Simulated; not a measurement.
# How the field shapes the ²⁷Al line of CsAlF₄

CsAlF₄, hexagonal, space group P6̄2m (No. 189). The field gradients at the nuclei come from a PBEsol calculation by the program. ²⁷Al has spin 5/2. Drawn is its central transition under fast spinning, to second order in the quadrupolar coupling, with 1.2 ppm of broadening; dotted lines mark the isotropic shift.

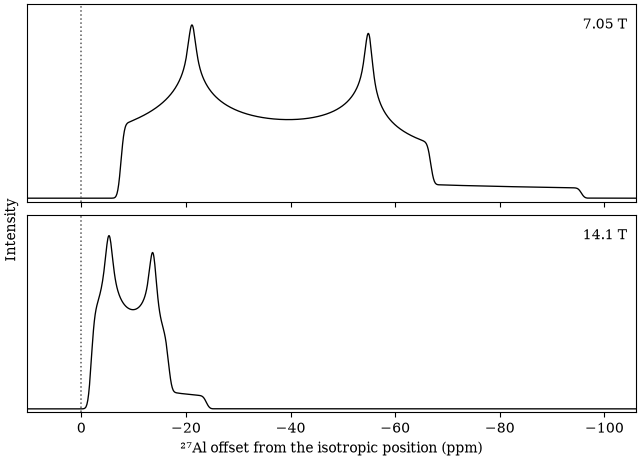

```
site               neighbours  atoms in the computed cell  C_Q (MHz)     η
  Al  six F at 1.77 to 1.86 Å                           3       6.22  0.25
```

The steps and horns of the line aren't separate sites; they belong to crystallites turned differently against the field. The second-order effect pulls the line to the right of its isotropic position, the centre of gravity of Al by 38.6 ppm at 7.05 T and by 9.7 ppm at 14.1 T. In ppm it falls with the square of the field, so the width shrinks by the same factor, 4.0.

Measured cost: 3.4 s on 4 threads of Arm Neoverse V2, shared host (SCF and fields at the nuclei, PBEsol, CsAlF4, 18 atoms, k-mesh 2×2×5, cutoff 420 eV).
